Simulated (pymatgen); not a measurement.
# Simulated X-ray powder pattern of V₃Sb₂

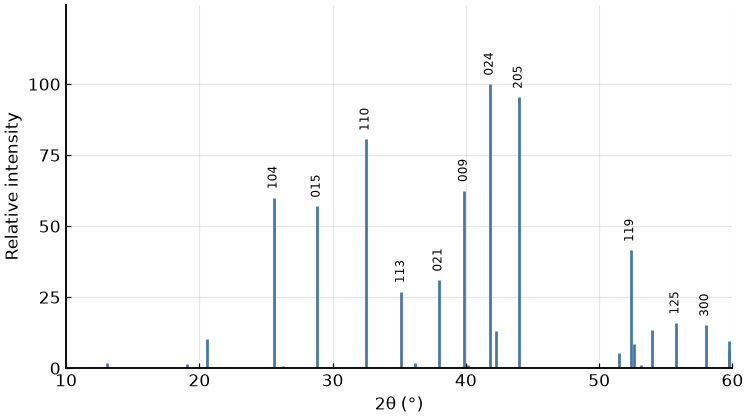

V₃Sb₂, trigonal, space group R3̄m (No. 166); a = 5.505 Å and c = 20.327 Å (computed by DFT). This is a computed pattern, not a measured one: kinematic X-ray intensities for Cu Kα₁ radiation (1.5406 Å) from 10° to 60°, with the atoms at rest and neutral spherical atoms. Lines under 0.5 % of the strongest are left out.

The strongest line is (024) at 2θ = 41.82°, which by Bragg's law belongs to a spacing of 2.158 Å. The next strongest, (205) at 44.00°, reaches 95 % of it. Towards low angles the pattern ends with (003) at 13.05°, from planes 6.776 Å apart.

The nine strongest lines:

| 2θ (°) | d (Å) | hkl | planes | relative intensity |
| --- | --- | --- | --- | --- |
| 25.60 | 3.477 | 104 | 6 | 60 |
| 28.84 | 3.093 | 015 | 6 | 57 |
| 32.50 | 2.752 | 110 | 6 | 80 |
| 35.16 | 2.550 | 113 | 12 | 27 |
| 37.97 | 2.368 | 021 | 6 | 31 |
| 39.88 | 2.259 | 009 | 2 | 63 |
| 41.82 | 2.158 | 024 | 6 | 100 |
| 44.00 | 2.056 | 205 | 6 | 95 |
| 52.36 | 1.746 | 119 | 12 | 41 |

The run (pymatgen, X-ray powder pattern, V3Sb2) took 1.5 s on 1 thread of Arm Neoverse V1, shared host.
